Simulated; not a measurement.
# Ge3Sb2Te6: a Ge vacancy, part 2 of 2

What does a Ge vacancy do to the electrons of Ge3Sb2Te6 (R3m host)? The defect is relaxed in a supercell and its densities are compared with the perfect crystal's.

DFT PBE, scalar-relativistic, plane waves, PAW. The steps go on from the part before.

### Step 5. Energy-resolved densities of the defect cell

The input, input.yaml:

```yaml
crystal:
  lattice:
    - [-4.259536, -7.377732, 0.0]
    - [4.259536, -7.377732, 0.0]
    - [0.0, -2.459244, 21.643568]
  atoms:
    - { symbol: Ge, position: [0.7869959053, 0.2659096297, 0.3643328091] }
    - { symbol: Ge, position: [0.2658561799, 0.7871468331, 0.3643269701] }
    - { symbol: Ge, position: [0.2656558681, 0.2661882482, 0.3637264173] }
    - { symbol: Ge, position: [0.6346887927, 0.6344553262, 0.2005011359] }
    - { symbol: Ge, position: [0.6343388191, 0.1321474519, 0.201902507] }
    - { symbol: Ge, position: [0.1324391471, 0.6347237186, 0.2016185984] }
    - { symbol: Ge, position: [0.1306342031, 0.1318653477, 0.2141288527] }
    - { symbol: Ge, position: [0.6767258664, 0.6767649882, 0.9345376565] }
    - { symbol: Ge, position: [0.6759706766, 0.1768195658, 0.9349881887] }
    - { symbol: Ge, position: [0.1768677349, 0.6760271066, 0.934936394] }
    - { symbol: Ge, position: [0.1766158107, 0.1765869265, 0.9337942713] }
    - { symbol: Sb, position: [0.5418975455, 0.5418493766, 0.7466497263] }
    - { symbol: Sb, position: [0.5410991652, 0.0423471856, 0.7463030675] }
    - { symbol: Sb, position: [0.0422755592, 0.5411046638, 0.746361434] }
    - { symbol: Sb, position: [0.0422876647, 0.0421836481, 0.7454451314] }
    - { symbol: Sb, position: [0.9074607581, 0.9073144305, 0.5552200811] }
    - { symbol: Sb, position: [0.9065397862, 0.4081958952, 0.5549151716] }
    - { symbol: Sb, position: [0.4080439646, 0.9065621462, 0.5549768607] }
    - { symbol: Sb, position: [0.4075763958, 0.4073906245, 0.5545328402] }
    - { symbol: Te, position: [0.7243730438, 0.7244484345, 0.6524048026] }
    - { symbol: Te, position: [0.7231843779, 0.2251211124, 0.6525731748] }
    - { symbol: Te, position: [0.2249355286, 0.7232185935, 0.6526010258] }
    - { symbol: Te, position: [0.2244018897, 0.224574601, 0.6522298094] }
    - { symbol: Te, position: [0.861441477, 0.8615789905, 0.827188096] }
    - { symbol: Te, position: [0.8623441685, 0.3609921031, 0.8276204329] }
    - { symbol: Te, position: [0.3609855454, 0.8624256609, 0.8275990104] }
    - { symbol: Te, position: [0.3619598441, 0.3619622441, 0.8277543549] }
    - { symbol: Te, position: [0.9450452992, 0.9450875116, 0.3065825362] }
    - { symbol: Te, position: [0.9447558318, 0.4595099856, 0.3066068151] }
    - { symbol: Te, position: [0.4603423094, 0.9444299884, 0.3071085558] }
    - { symbol: Te, position: [0.4487942769, 0.4488652993, 0.3067532423] }
    - { symbol: Te, position: [0.499637292, 0.4996879359, 0.9990517614] }
    - { symbol: Te, position: [0.4975354737, 0.0001910318, 0.9992892332] }
    - { symbol: Te, position: [0.0002187043, 0.4976120225, 0.9992273017] }
    - { symbol: Te, position: [0.000112352, 5.7499e-05, 0.9998088042] }
    - { symbol: Te, position: [0.5875628953, 0.58772234, 0.4751017637] }
    - { symbol: Te, position: [0.5880699659, 0.0855711437, 0.4753753712] }
    - { symbol: Te, position: [0.0857069216, 0.5882003232, 0.4752943218] }
    - { symbol: Te, position: [0.0875786008, 0.0876775172, 0.4738995435] }
    - { symbol: Te, position: [0.8115710383, 0.811708971, 0.1372821449] }
    - { symbol: Te, position: [0.8145500892, 0.307521173, 0.139730839] }
    - { symbol: Te, position: [0.3078101607, 0.8145135826, 0.1396594931] }
    - { symbol: Te, position: [0.3092497243, 0.3091656036, 0.1401603591] }
magnetization:
  spin_polarized: true
basis:
  ecutwfc: 420
  fft_grid_basis: typed
kpoints:
  mp_grid: { grid: [2, 2, 1] }
hamiltonian:
  xc: pbe
  pseudopotentials: { kind: paw }
scf:
  occupations: { method: gaussian, width: 0.05 }
  n_extra_bands: 16
output:
  forces: true
  stress: false
  eigenvalues: true
  bader: false
  write_density: false
  volumetric_format: npy
  populations: true
  band_densities:
    - { e_range: [-0.25, 0.25] }
    - { e_range: [-1.2, 0.0] }
    - { e_range: [0.0, 1.2] }
  dos:
    e_range: [-30, 8]
    de: 0.02
    method: { smearing: { sigma: 0.03, scheme: gaussian } }
    projected: { site_lists: { Ge: [Ge], Sb: [Sb], Te: [Te] } }
checkpoint:
  read: start.run
  write: ck
  compress: false
  write_wavefunctions: false
  write_every: 100000
```

Command:

```sh
$ dft run input.yaml --threads 8 --pin off --max-ram 16384MiB --backend cpu --events-out ev --progress --plain --runs-dir out
```

What it wrote (excerpt; [...] marks lines left out):

```text
Warning: checkpoint.read: spin seed differs: saved 6e93365ac982…, current 867f80124179…; the loaded state replaces the seed-built initial guess (but the starting_ns of a DFT+U solve that opens without the state's occupation matrices), so the run may converge into the producing seed's [...]
Warning: RAYON_NUM_THREADS=8 ignored (pool sized by the plan → 8); use --threads N
scf.n_extra_bands = 16 over 329 filled bands (N_el = 658.0): the run solves 345 bands
[...]
Pseudopotentials: kind: paw
Pseudopotential: Ge, paw, valence charge 14, recommended cutoff 420 eV (normal), Ge.paw
Pseudopotential: Sb, paw, valence charge 15, recommended cutoff 420 eV (normal), Sb.paw
Pseudopotential: Te, paw, valence charge 16, recommended cutoff 420 eV (normal), Te.paw
Functional definition: PBE
[...]
Crystal: 43 atoms, lattice volume = 1360.329 Å³
Basis set: ecut = 420 eV, 26641 PW (Γ), exchange–correlation on 120×120×300 points (8 copies of the dense FFT grid, shifted against one another)
[...]
    21     Te     16.2025     0.0000
    22     Te     16.2030     0.0000
    23     Te     15.9950     0.0000
    24     Te     15.9902     0.0000
    25     Te     15.9901     0.0000
    26     Te     15.9892     0.0000
    27     Te     15.9363    -0.0000
    28     Te     15.9365    -0.0000
    29     Te     15.9395    -0.0000
    30     Te     15.8037    -0.0000
    31     Te     15.8492     0.0000
    32     Te     15.8567    -0.0000
    33     Te     15.8569    -0.0000
    34     Te     15.8581     0.0000
    35     Te     15.9784    -0.0000
    36     Te     15.9805    -0.0000
    37     Te     15.9805    -0.0000
    38     Te     15.9370    -0.0000
    39     Te     15.8764     0.0000
    40     Te     15.9143     0.0000
    41     Te     15.9152     0.0000
    42     Te     15.9342    -0.0000
  spilling = 0.002287 (of n_electrons = 658.000000)
--- Band densities, each state counted as filled ---
  window                                       electrons  max residual (eV)  cut levels
  e_range: [-0.25, 0.25]             1.750000 + 1.750000             2.3e-6           0
  e_range: [-1.2, 0]               11.000000 + 11.000000             3.4e-6           0
  e_range: [0, 1.2]                12.750000 + 12.750000             3.7e-6           0
```

It took 89 s on 8 threads of Intel Xeon 6975P-C (Granite Rapids), shared host; peak memory 14 GiB.

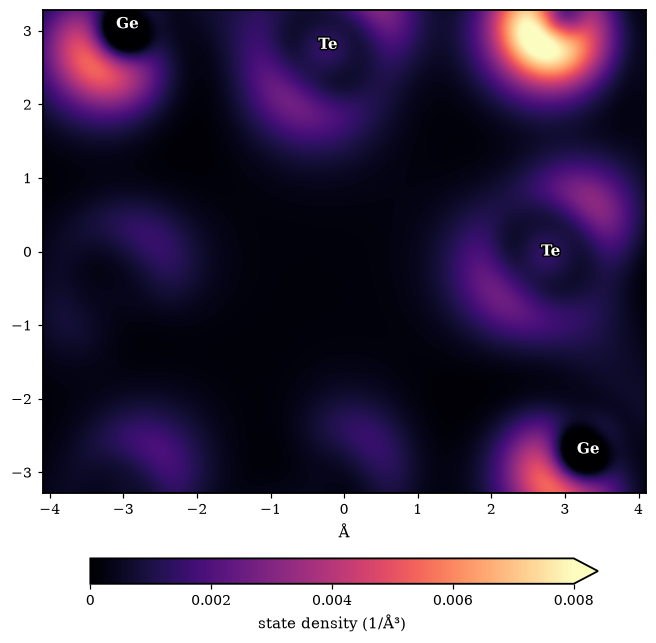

Density of the Kohn–Sham states between −0.25 and +0.25 eV from the Fermi level, scaled to one electron: a map on a plane through the defect site (centre) and two of its neighbours.

**Is this a localised defect state, and where does it sit?**

The state is spread through the supercell, as for a shallow or band-like state: about 10 % lies on the atoms within 3.2 Å of the site, which are under 10 % of all atoms. Its character is Te 5p (55 %), Sb 5p (15 %) and Ge 4p (15 %). The perfect supercell's gap is 0.2 eV at this level.

### Step 6. The defect with charge -2

input.yaml, as its differences from that of step 5:

```diff
@@ -33,5 +33,5 @@
     - { symbol: Te, position: [0.3619598441, 0.3619622441, 0.8277543549] }
-    - { symbol: Te, position: [0.9450452992, 0.9450875116, 0.3065825362] }
-    - { symbol: Te, position: [0.9447558318, 0.4595099856, 0.3066068151] }
-    - { symbol: Te, position: [0.4603423094, 0.9444299884, 0.3071085558] }
+    - { symbol: Te, position: [0.9450452992, 0.9450875116, 0.3065825362], spin: 0.2 }
+    - { symbol: Te, position: [0.9447558318, 0.4595099856, 0.3066068151], spin: 0.2 }
+    - { symbol: Te, position: [0.4603423094, 0.9444299884, 0.3071085558], spin: 0.2 }
     - { symbol: Te, position: [0.4487942769, 0.4488652993, 0.3067532423] }
@@ -41,5 +41,5 @@
     - { symbol: Te, position: [0.000112352, 5.7499e-05, 0.9998088042] }
-    - { symbol: Te, position: [0.5875628953, 0.58772234, 0.4751017637] }
-    - { symbol: Te, position: [0.5880699659, 0.0855711437, 0.4753753712] }
-    - { symbol: Te, position: [0.0857069216, 0.5882003232, 0.4752943218] }
+    - { symbol: Te, position: [0.5875628953, 0.58772234, 0.4751017637], spin: 0.2 }
+    - { symbol: Te, position: [0.5880699659, 0.0855711437, 0.4753753712], spin: 0.2 }
+    - { symbol: Te, position: [0.0857069216, 0.5882003232, 0.4752943218], spin: 0.2 }
     - { symbol: Te, position: [0.0875786008, 0.0876775172, 0.4738995435] }
@@ -51,2 +51,3 @@
   spin_polarized: true
+total_charge: -2
 basis:
@@ -61,3 +62,2 @@
   occupations: { method: gaussian, width: 0.05 }
-  n_extra_bands: 16
 output:
@@ -66,20 +66,5 @@
   eigenvalues: true
-  bader: false
-  write_density: false
+  bader: true
+  write_density: true
   volumetric_format: npy
   populations: true
-  band_densities:
-    - { e_range: [-0.25, 0.25] }
-    - { e_range: [-1.2, 0.0] }
-    - { e_range: [0.0, 1.2] }
-  dos:
-    e_range: [-30, 8]
-    de: 0.02
-    method: { smearing: { sigma: 0.03, scheme: gaussian } }
-    projected: { site_lists: { Ge: [Ge], Sb: [Sb], Te: [Te] } }
-checkpoint:
-  read: start.run
-  write: ck
-  compress: false
-  write_wavefunctions: false
-  write_every: 100000
```

Command:

```sh
$ dft run input.yaml --threads 8 --pin off --max-ram 16384MiB --backend cpu --events-out ev --progress --plain --runs-dir out
```

What it wrote (excerpt; [...] marks lines left out):

```text
Warning: RAYON_NUM_THREADS=8 ignored (pool sized by the plan → 8); use --threads N
[...]
[... 5 set-up lines as earlier in the session ...]
[...]
Crystal: 43 atoms, lattice volume = 1360.329 Å³
Basis set: ecut = 420 eV, 26641 PW (Γ), exchange–correlation on 120×120×300 points (8 copies of the dense FFT grid, shifted against one another)
Bands: 397, of which v1, the nominal top of the filled ones, is band 330 counted from 1 (329 counted from 0)
[... 2 set-up lines as earlier in the session ...]
Magnetic group: BNS 1.1 (UNI 1), of the structure as read, at distance tolerance 1.1e-4 Å
k-points: 4
[...]
Starting moments: Σ|m| = 1.2 μB on 6 of 43 sites
[...]
WARN: the starting moments were not kept: the SCF closed with an absolute magnetisation of 1.0e-4 μB, where they sum to 1.2 μB in size (6 sites). That is at most 0.1 of that sum. Measured as dr2_m measures the in/out step, that magnetisation stands 9.1e-11 eV from none, at or under the [...]
    17     Sb      0.4459     0.0000     0.0000
    18     Sb      0.4840     0.0000     0.0000
    19     Te     -0.4861     0.0000     0.0000
    20     Te     -0.4984     0.0000     0.0000
    21     Te     -0.4985     0.0000     0.0000
    22     Te     -0.4947     0.0000     0.0000
    23     Te     -0.3619     0.0000     0.0000
    24     Te     -0.3617     0.0000     0.0000
    25     Te     -0.3617     0.0000     0.0000
    26     Te     -0.3586     0.0000     0.0000
    27     Te     -0.3978     0.0002     0.0000
    28     Te     -0.4012     0.0002     0.0000
    29     Te     -0.4020     0.0002     0.0000
    30     Te     -0.3590     0.0000     0.0000
    31     Te     -0.3184     0.0000     0.0000
    32     Te     -0.3173     0.0000     0.0000
    33     Te     -0.3178     0.0000     0.0000
    34     Te     -0.3177     0.0000     0.0000
    35     Te     -0.3155     0.0000     0.0000
    36     Te     -0.3150     0.0000     0.0000
    37     Te     -0.3150     0.0000     0.0000
    38     Te     -0.3178     0.0000     0.0000
    39     Te     -0.3598     0.0000     0.0000
    40     Te     -0.3896     0.0000     0.0000
    41     Te     -0.3899     0.0000     0.0000
    42     Te     -0.3858     0.0000     0.0000
  estimated error of the sums over rays = 4.6e-4 e
```

Wall time 70 s (8 threads of Intel Xeon 6975P-C (Granite Rapids), shared host); peak memory 14 GiB.

### Step 7. Outcome

The summary covers parts 1 to 2.

```
                                quantity                                    value
gap of the perfect supercell on its mesh                                  0.17 eV
                          neutral defect  moment 0.00 μB, largest force 0.05 eV/Å
                               charge -2  moment 0.00 μB, largest force 0.17 eV/Å
```

In words: The state is spread through the supercell, as for a shallow or band-like state: about 10 % lies on the atoms within 3.2 Å of the site, which are under 10 % of all atoms. Its character is Te 5p (55 %), Sb 5p (15 %) and Ge 4p (15 %). In a cell this small the defect feels its images, so levels broaden into bands. A semilocal functional narrows the host's gap and tends to spread defect states. Spin-orbit coupling is left out, which matters for the bands of Sb, Te.
